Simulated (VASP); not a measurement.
# NbP: pressure against volume, fitted and tested on a withheld row

System: NbP, 2 Nb and 2 P in the cell, space group I4_1md. From the study “NbP: structure and properties in VASP”.

Method: PBEsol; plane waves and PAW (Nb_sv, P) (VASP 6.6.1). Settings shared by all rows: PAW datasets (Nb_sv, P), PAW release PBE 64, 9×9×9 k-mesh, ENCUT 400 eV, ISMEAR 0, SIGMA 0.05 eV. Semilocal functionals usually underestimate gaps. Spin-orbit coupling is left out; it would split some degenerate bands. No search among competing phases was made, and a listed structure need not be the one stable at ambient conditions. All values are for a static lattice at zero temperature.

Each row is one run; the cell is scaled evenly and the fractional positions agree within 0.0002.

The table, with one value held back:

| volume (Å³/atom) | pressure (GPa) |
| --- | --- |
| 14.598 | 14.50 |
| 14.908 | 9.13 |
| 15.219 | ? |
| 15.53 | -0.05 |
| 15.84 | -3.97 |
| 16.151 | -7.48 |
| 16.461 | -10.64 |

What pressure should the row at volume = 15.219 Å³/atom hold? Fit a suitable law to the other rows.

**Law.** The bulk modulus is B = −dP/d ln V, and it changes with volume, so the pressure is fitted as a parabola in u = ln(V/15.53). In symbols, P = c0 + c1 u + c2 u², with pressure in GPa.

**Fit.** Least squares on 6 rows gives c0 = -0.052162, c1 = -207.356 and c2 = 443.202.

| volume (Å³/atom) | u | computed | fit | computed − fit |
| --- | --- | --- | --- | --- |
| 14.598 | -0.061889 | 14.50 | 14.478 | 0.022 |
| 14.908 | -0.040876 | 9.13 | 9.164 | -0.034 |
| 15.53 | 0 | -0.05 | -0.052 | 0.002 |
| 15.84 | 0.019765 | -3.97 | -3.977 | 0.007 |
| 16.151 | 0.039208 | -7.48 | -7.501 | 0.021 |
| 16.461 | 0.05822 | -10.64 | -10.622 | -0.018 |

At V = 15.53, where u = 0, the slope gives B = −dP/d ln V = 207 GPa. The fit crosses zero pressure at u = -2.5e-4, V = 15.53 Å³/atom.

Shape and fractional positions are held, so this modulus can lie above that of a cell free to relax.

**Prediction.** At volume = 15.219 Å³/atom, u = -0.020229, so the law predicts 4.324 GPa. The computed value is 4.30 GPa, 0.024 below the prediction (0.6 % of it). The row lies between fitted rows, so this is an interpolation. The miss is about equal to the rms residual of the fit, 0.020.

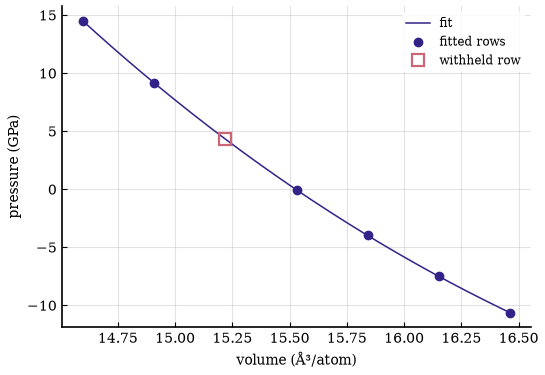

The rows, the fitted law and the withheld row.

Measured cost of this study's runs, whether or not they are used above (VASP, SCF, PBEsol, NbP, 4 atoms, k-mesh 9×9×9, cutoff 400 eV): 5 runs, 26 to 31 s each, on 4 MPI ranks of AMD EPYC 9R45 (Zen 5), shared host.

[Hosts, paths, dates, database ids (printed as entryN), source tags and the programs' standing remarks are cut or masked in the printed files.]

[A measured line is paired with the nearest computed mode of its activity, which favours agreement.]

[In band tables of VASP the shares of atoms and orbitals are scaled to a sum of 1 inside the atoms' spheres.]
